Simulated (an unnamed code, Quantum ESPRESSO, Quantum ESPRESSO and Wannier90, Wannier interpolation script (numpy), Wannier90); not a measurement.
# Spin Hall response of Pt

How well does Pt turn a charge current into a spin current?

Method: PBE, plane waves, spinors with spin–orbit coupling; Wannier interpolation, in Quantum ESPRESSO and Wannier90.

## 1. Starting point

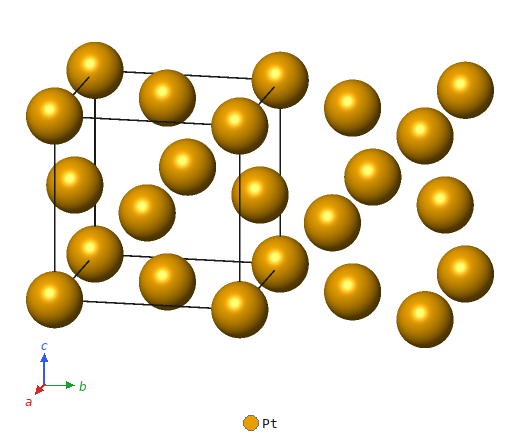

The starting structure, seen slightly off an axis (platinum orange). 1×2×1 cells are drawn. This picture shows the conventional cell, with its axes. Some periodic images of atoms are drawn too.

The cell is taken from the Crystallography Open Database. 

## 2. Self-consistent run

A spin Hall current needs spin–orbit coupling here, so the states are spinors from the start. The run fixes the density and the energy scale for the windows of the Wannier step.

scf.in reads:

```
&control
  calculation = 'scf', prefix = 'w', outdir = './tmp', pseudo_dir = './pseudo'
/
&system
  ibrav = 0, nat = 1, ntyp = 1
  ecutwfc = 71
  occupations = 'smearing', smearing = 'fd', degauss = 0.003675
  nbnd = 29
  noncolin = .true., lspinorb = .true.
/
&electrons
  conv_thr = 1e-09, mixing_beta = 0.4, mixing_mode = 'plain', electron_maxstep = 100
/
CELL_PARAMETERS angstrom
 0.00000000 1.96090000 1.96090000
 1.96090000 0.00000000 1.96090000
 1.96090000 1.96090000 0.00000000
ATOMIC_SPECIES
 Pt 1.0 Pt.upf
ATOMIC_POSITIONS crystal
 Pt 0.00000000 0.00000000 0.00000000
K_POINTS automatic
 9 9 9 0 0 0
```

On the command line:

```console
OMP_NUM_THREADS=1 mpirun -n 4 pw.x -nk 4 -in scf.in > scf.out
```

What it wrote:

```text
[excerpt: banner, timings and solver notes left out]
Program PWSCF v.7.5 starts
     bravais-lattice index     =            0
     lattice parameter (alat)  =       5.2405  a.u.
     unit-cell volume          =     101.7637 (a.u.)^3
     number of atoms/cell      =            1
     number of atomic types    =            1
     number of electrons       =        18.00
     number of Kohn-Sham states=           29
     kinetic-energy cutoff     =      71.0000  Ry
     charge density cutoff     =     284.0000  Ry
     scf convergence threshold =      1.0E-09
     mixing beta               =       0.4000
     number of iterations used =            8  plain     mixing
     Exchange-correlation= PBE
                           (   1   4   3   4   0   0   0)
     Non magnetic calculation with spin-orbit
     celldm(1)=   5.240459  celldm(2)=   0.000000  celldm(3)=   0.000000
     celldm(4)=   0.000000  celldm(5)=   0.000000  celldm(6)=   0.000000
     crystal axes: (cart. coord. in units of alat)
               a(1) = (   0.000000   0.707107   0.707107 )
               a(2) = (   0.707107   0.000000   0.707107 )
               a(3) = (   0.707107   0.707107   0.000000 )
     reciprocal axes: (cart. coord. in units 2 pi/alat)
               b(1) = ( -0.707107  0.707107  0.707107 )
               b(2) = (  0.707107 -0.707107  0.707107 )
               b(3) = (  0.707107  0.707107 -0.707107 )
     PseudoPot. # 1 for Pt read from file:
     ./pseudo/Pt.upf
     Pseudo is Norm-conserving + core correction, Zval = 18.0
     Generated using ONCVPSP code by D. R. Hamann
     atomic species   valence    mass     pseudopotential
     Pt               18.00     1.00000     Pt( 1.00)
     48 Sym. Ops., with inversion, found
   Cartesian axes
     site n.     atom                  positions (alat units)
         1        Pt     tau(   1) = (   0.0000000   0.0000000   0.0000000  )
     number of k points=    35  Fermi-Dirac smearing, width (Ry)=  0.0037
                       cart. coord. in units 2pi/alat
        k(    1) = (   0.0000000   0.0000000   0.0000000), wk =   0.0013717
        k(    2) = (   0.0785674   0.0785674  -0.0785674), wk =   0.0109739
        k(    3) = (   0.1571348   0.1571348  -0.1571348), wk =   0.0109739
        k(    4) = (   0.2357023   0.2357023  -0.2357023), wk =   0.0109739
        k(    5) = (   0.3142697   0.3142697  -0.3142697), wk =   0.0109739
        k(    6) = (   0.1571348   0.0000000  -0.0000000), wk =   0.0082305
        k(    7) = (   0.2357023   0.0785674  -0.0785674), wk =   0.0329218
        k(    8) = (   0.3142697   0.1571348  -0.1571348), wk =   0.0329218
[... cut ...]
    23.4313  23.4313  28.6212  28.6212  30.4259  30.4259  35.0942  35.0942
    38.4396  38.4396  44.0236  44.0236  48.9180
          k =-0.0000-0.3143 0.4714 (  1032 PWs)   bands (ev):
   -74.7208 -74.7208 -40.0274 -40.0274 -25.1942 -25.1942 -25.0058 -25.0058
    18.2428  18.2428  18.5507  18.5507  18.8060  18.8060  21.6287  21.6287
    22.7005  22.7005  26.5283  26.5283  33.3897  33.3897  35.1050  35.1050
    39.8286  39.8286  44.7817  44.7817  46.8762
          k =-0.0786-0.5500 0.7071 (  1037 PWs)   bands (ev):
   -74.7155 -74.7155 -40.0436 -40.0436 -25.2369 -25.2369 -25.0423 -25.0423
    16.9907  16.9907  17.3681  17.3681  21.3139  21.3139  22.9728  22.9728
    24.0002  24.0002  27.0942  27.0942  32.2784  32.2784  34.6332  34.6332
    36.2151  36.2151  45.5992  45.5992  46.6253
          k =-0.0000-0.4714 0.6285 (  1022 PWs)   bands (ev):
   -74.7145 -74.7145 -40.0458 -40.0458 -25.2258 -25.2258 -25.0674 -25.0674
    17.3917  17.3917  17.9438  17.9438  20.3898  20.3898  22.2450  22.2450
    23.9578  23.9578  29.6783  29.6783  30.4554  30.4554  33.6124  33.6124
    36.5976  36.5976  45.5069  45.5069  49.4217
          k =-0.0786-0.3928 0.7071 (  1033 PWs)   bands (ev):
   -74.7150 -74.7150 -40.0448 -40.0448 -25.2109 -25.2109 -25.0773 -25.0773
    17.8753  17.8753  18.5177  18.5177  19.2476  19.2476  21.8513  21.8513
    23.9264  23.9264  29.2523  29.2523  31.9295  31.9295  33.0580  33.0580
    36.3909  36.3909  47.1984  47.1984  47.5278
     the Fermi energy is    23.6483 ev
!    total energy              =    -261.62955407 Ry
     estimated scf accuracy    <          1.2E-11 Ry
     smearing contrib. (-TS)   =      -0.00080940 Ry
     internal energy E=F+TS    =    -261.62874467 Ry
     The total energy is F=E-TS. E is the sum of the following terms:
     one-electron contribution =     -51.50078230 Ry
     hartree contribution      =      38.03059165 Ry
     xc contribution           =     -47.71736222 Ry
     ewald contribution        =    -200.44119181 Ry
     convergence has been achieved in   8 iterations
     XML data file, charge density, pseudopotentials, collected wavefunctions
     Called by init_run:
     Called by electrons:
     Called by c_bands:
     Called by *egterg:
     Called by h_psi:
                                        0.00s GPU  (     305 calls)
     General routines
     Parallel routines
=------------------------------------------------------------------------------=
   JOB DONE.
=------------------------------------------------------------------------------=
=------------------------------------------------------------------------------=
   JOB DONE.
=------------------------------------------------------------------------------=
```

Wall time 11 s (4 MPI ranks of Arm Neoverse V1, shared host); 42 s of CPU time.

Numbers from this step:

| Property | Result |
| --- | --- |
| Fermi energy | 23.65 eV |

The run, held to time reversal, converged; its Fermi energy lies at 23.65 eV on this program's zero.

## 3. States along a path

A path that lies mostly off the mesh serves as the test of the interpolation.

bands.in reads:

```
&control
  calculation = 'bands', prefix = 'w', outdir = './tmp', pseudo_dir = './pseudo', verbosity = 'low'
/
&system
  ibrav = 0, nat = 1, ntyp = 1
  ecutwfc = 71
  occupations = 'smearing', smearing = 'fd', degauss = 0.003675
  nbnd = 29
  noncolin = .true., lspinorb = .true.
/
&electrons
  conv_thr = 1e-09, mixing_beta = 0.4, mixing_mode = 'plain', electron_maxstep = 100, diago_full_acc = .true.
/
CELL_PARAMETERS angstrom
 0.00000000 1.96090000 1.96090000
 1.96090000 0.00000000 1.96090000
 1.96090000 1.96090000 0.00000000
ATOMIC_SPECIES
 Pt 1.0 Pt.upf
ATOMIC_POSITIONS crystal
 Pt 0.00000000 0.00000000 0.00000000
K_POINTS crystal_b
6
 0.00000000 0.00000000 0.00000000 10
 0.50000000 0.00000000 0.50000000 10
 0.62500000 0.25000000 0.62500000 10
 0.37500000 0.37500000 0.75000000 10
 0.00000000 0.00000000 0.00000000 10
 0.50000000 0.50000000 0.50000000 10
```

On the command line:

```console
OMP_NUM_THREADS=1 mpirun -n 4 pw.x -nk 4 -in bands.in > bands.out
```

What it wrote:

```text
[excerpt: banner, timings and solver notes left out]
[banner, memory and clock lines left out]
     bravais-lattice index     =            0
     lattice parameter (alat)  =       5.2405  a.u.
     unit-cell volume          =     101.7637 (a.u.)^3
     number of atoms/cell      =            1
     number of atomic types    =            1
     number of electrons       =        18.00
     number of Kohn-Sham states=           29
     kinetic-energy cutoff     =      71.0000  Ry
     charge density cutoff     =     284.0000  Ry
     Exchange-correlation= PBE
[...]
23.3482  23.3482  23.9296  23.9296  30.1120  30.1120  37.8634  37.8634
    42.0143  42.0143  43.3536  43.3536  51.2056
          k = 0.3536 0.3536 0.3536 (  1056 PWs)   bands (ev):
   -74.7256 -74.7256 -40.0146 -40.0146 -25.2410 -25.2410 -24.8869 -24.8869
    16.2213  16.2213  19.1885  19.1885  20.1902  20.1902  22.9791  22.9791
    23.3682  23.3682  24.0214  24.0214  29.5376  29.5376  37.7526  37.7526
    41.7777  41.7777  43.1145  43.1145  51.4861
     XML data file, pseudopotentials, collected wavefunctions
                                        0.00s GPU  (     396 calls)
                                        0.00s GPU  (     396 calls)
```

Wall time 10 s (4 MPI ranks).

## 4. States on the Wannier mesh

This interface needs every point of a uniform mesh, without symmetry, and many empty states for the outer window.

nscf.in reads:

```
&control
  calculation = 'nscf', prefix = 'w', outdir = './tmp', pseudo_dir = './pseudo', verbosity = 'low'
/
&system
  ibrav = 0, nat = 1, ntyp = 1
  ecutwfc = 71
  occupations = 'smearing', smearing = 'fd', degauss = 0.003675
  nbnd = 46
  noncolin = .true., lspinorb = .true.
  nosym = .true., noinv = .true.
/
&electrons
  conv_thr = 1e-09, mixing_beta = 0.4, mixing_mode = 'plain', electron_maxstep = 100, diago_full_acc = .true.
/
CELL_PARAMETERS angstrom
 0.00000000 1.96090000 1.96090000
 1.96090000 0.00000000 1.96090000
 1.96090000 1.96090000 0.00000000
ATOMIC_SPECIES
 Pt 1.0 Pt.upf
ATOMIC_POSITIONS crystal
 Pt 0.00000000 0.00000000 0.00000000
K_POINTS crystal
216
 0.0000000000 0.0000000000 0.0000000000 0.00462963
 0.0000000000 0.0000000000 0.1666666667 0.00462963
 0.0000000000 0.0000000000 0.3333333333 0.00462963
 ... (the rest of the uniform mesh)
```

On the command line:

```console
OMP_NUM_THREADS=1 mpirun -n 4 pw.x -nk 4 -in nscf.in > nscf.out
```

What it wrote:

```text
[excerpt: banner, timings and solver notes left out]
[banner, memory and clock lines left out]
     bravais-lattice index     =            0
     lattice parameter (alat)  =       5.2405  a.u.
     unit-cell volume          =     101.7637 (a.u.)^3
     number of atoms/cell      =            1
     number of atomic types    =            1
     number of electrons       =        18.00
     number of Kohn-Sham states=           46
     kinetic-energy cutoff     =      71.0000  Ry
     charge density cutoff     =     284.0000  Ry
[...]
Dense  grid:     8291 G-vectors     FFT dimensions: (  30,  30,  30)
     The potential is recalculated from file :
     ./tmp/w.save/charge-density
     Starting wfcs are   20 randomized atomic wfcs +   26 random wfcs
     Band Structure Calculation
     End of band structure calculation
     Number of k-points >= 100: set verbosity='high' to print the bands.
     the Fermi energy is    23.6476 ev
     (compare with:    23.6483 eV, computed in scf)
     XML data file, pseudopotentials, collected wavefunctions
                                        0.00s GPU  (    1792 calls)
                                        0.00s GPU  (    1792 calls)
```

Run time: 77 s. Hardware: 4 MPI ranks.

## 5. Overlaps, projections and spin matrices

Overlaps between neighbouring points give spreads and the position operator; the spin matrices serve the spin current.

pw2wan.in reads:

```
&inputpp
  outdir = './tmp', prefix = 'w', seedname = 'w'
  write_mmn = .true., write_amn = .true., write_spn = .true., spn_formatted = .true.
/
```

On the command line:

```console
OMP_NUM_THREADS=1 mpirun -n 4 pw2wannier90.x -in pw2wan.in > pw2wannier90.out
```

What it wrote:

```text
[excerpt: banner, timings and solver notes left out]
[banner, memory and clock lines left out]
     Reading nscf_save data
     ./tmp/w.save/
     IMPORTANT: XC functional enforced from input :
     Exchange-correlation= PBE
                           (   1   4   3   4   0   0   0)
     Any further DFT definition will be discarded
     Please, verify this is what you really want
     Reading collected, re-writing distributed wavefunctions
      Spin CASE ( non-collinear )
  Wannier mode is: standalone
  -----------------
  *** Reading nnkp
  -----------------
[...]
0.000000    0.000000    0.000000  1  1  1    1.000000
[... cut ...]
  *** Compute  A projections
  Number of local k points =      216
  AMN calculated
  ---------------
  *** Compute  M
  ---------------
  Number of local k points =      216
  MMN calculated
  ------------------
  *** Compute  Spin
  ------------------
  Number of local k points =      216
  SPIN calculated
  *** Orbital terms are not computed
  *** SHC terms are not computed
  ----------------
  *** Write bands
  ----------------
  *** Plot info is not printed
  *** Parity info is not printed
  ------------
  *** Stop pp
  ------------
     Internal routines:
     Internal routines:
```

Elapsed: 22 s, on 4 MPI ranks; 86 s of CPU time.

## 6. Wannier90

The subspace is chosen for smoothness across the zone with the frozen states kept; with no localisation steps the functions are the projections of the trial orbitals on that subspace.

w.win reads:

```
num_wann = 18
num_bands = 38
exclude_bands = 1-8
dis_win_max = 64.78
dis_froz_max = 26.65
dis_num_iter = 40
dis_conv_tol = 1e-7
dis_mix_ratio = 0.8
num_iter = 0
conv_tol = 1e-6
conv_window = 4
num_print_cycles = 50
guiding_centres = true
spinors = true
spn_formatted = true
write_u_matrices = true
begin projections
f=0.000000,0.000000,0.000000:s;p;d
end projections
begin unit_cell_cart
ang
 0.00000000 1.96090000 1.96090000
 1.96090000 0.00000000 1.96090000
 1.96090000 1.96090000 0.00000000
end unit_cell_cart
begin atoms_frac
Pt 0.00000000 0.00000000 0.00000000
end atoms_frac
mp_grid = 6 6 6
begin kpoints
 0.0000000000 0.0000000000 0.0000000000
 0.0000000000 0.0000000000 0.1666666667
 0.0000000000 0.0000000000 0.3333333333
 ... (the rest of the uniform mesh)
end kpoints
```

On the command line:

```console
OMP_NUM_THREADS=1 mpirun -n 4 wannier90.x w > wannier90.out
```

What it wrote:

```text
[excerpt: banners, tables of k-points and intermediate centres left out]
                                    SYSTEM
                                    ------
                              Lattice Vectors (Ang)
                    a_1     0.000000   1.960900   1.960900
                    a_2     1.960900   0.000000   1.960900
                    a_3     1.960900   1.960900   0.000000
                   Unit Cell Volume:      15.07983  (Ang^3)
                        Reciprocal-Space Vectors (Ang^-1)
                    b_1    -1.602118   1.602118   1.602118
                    b_2     1.602118  -1.602118   1.602118
                    b_3     1.602118   1.602118  -1.602118
 *----------------------------------------------------------------------------*
 |   Site       Fractional Coordinate          Cartesian Coordinate (Ang)     |
 +----------------------------------------------------------------------------+
 | pt   1   0.00000   0.00000   0.00000   |    0.00000   0.00000   0.00000    |
 *----------------------------------------------------------------------------*
                                ------------
                                K-POINT GRID
                                ------------
[... cut ...]
 Final State
  WF centre and spread    1  (  0.000000, -0.000000, -0.000000 )     1.85381468
  WF centre and spread    2  (  0.000000,  0.000000, -0.000000 )     1.85381468
  WF centre and spread    3  ( -0.000000, -0.000000,  0.000000 )     2.05722227
  WF centre and spread    4  ( -0.000000,  0.000000, -0.000000 )     2.05722227
  WF centre and spread    5  (  0.000000, -0.000000, -0.000000 )     2.05727274
  WF centre and spread    6  (  0.000000, -0.000000, -0.000000 )     2.05727274
  WF centre and spread    7  (  0.000000,  0.000000, -0.000000 )     2.05727273
  WF centre and spread    8  ( -0.000000, -0.000000, -0.000000 )     2.05727273
  WF centre and spread    9  ( -0.000000,  0.000000, -0.000000 )     0.83671924
  WF centre and spread   10  ( -0.000000,  0.000000,  0.000000 )     0.83671924
  WF centre and spread   11  ( -0.000000, -0.000000,  0.000000 )     0.81177192
  WF centre and spread   12  (  0.000000,  0.000000,  0.000000 )     0.81177192
  WF centre and spread   13  (  0.000000, -0.000000,  0.000000 )     0.81177192
  WF centre and spread   14  (  0.000000,  0.000000, -0.000000 )     0.81177192
  WF centre and spread   15  (  0.000000,  0.000000, -0.000000 )     0.83671980
  WF centre and spread   16  (  0.000000,  0.000000, -0.000000 )     0.83671980
  WF centre and spread   17  (  0.000000, -0.000000,  0.000000 )     0.81177206
  WF centre and spread   18  (  0.000000, -0.000000,  0.000000 )     0.81177206
  Sum of centres and spreads ( -0.000000, -0.000000, -0.000000 )    24.26867472
         Spreads (Ang^2)       Omega I      =    14.100802512
        ================       Omega D      =     0.001518904
                               Omega OD     =    10.166353305
    Final Spread (Ang^2)       Omega Total  =    24.268674720
 Writing checkpoint file w.chk... done
 *---------------------------------------------------------------------------*
 |                               PLOTTING                                    |
 *---------------------------------------------------------------------------*
 *===========================================================================*
 *===========================================================================*
 All done: wannier90 exiting
```

Wannier90's subspace iteration was stopped at its cap, which is common practice; the check of the interpolation is the first test of the model.

Numbers from this step:

* gauge-invariant spread: 14.10 Å²
* diagonal spread: 0.001519 Å²
* off-diagonal spread: 10.17 Å²
* total spread: 24.27 Å²

(Part 1 of 2 ends here.)

[Logs and program files are shortened in this print: banners, set-up blocks, solver, clock and traceback lines can be left out without a mark of their own.]

[Logs are printed without paths, hosts, clocks, repeated set-up lines and the standing remarks that a program may print on its own settings, such as how far it seeks lower states.]

[Hosts, paths, dates, database ids (printed as entryN), source tags and the programs' standing remarks are cut or masked in the printed files.]

[Where a cell is said to come from a database of computed structures, the database is the Materials Project.]

[Lattice constants of own cells that a recipe calls measured were typed without a cited source.]
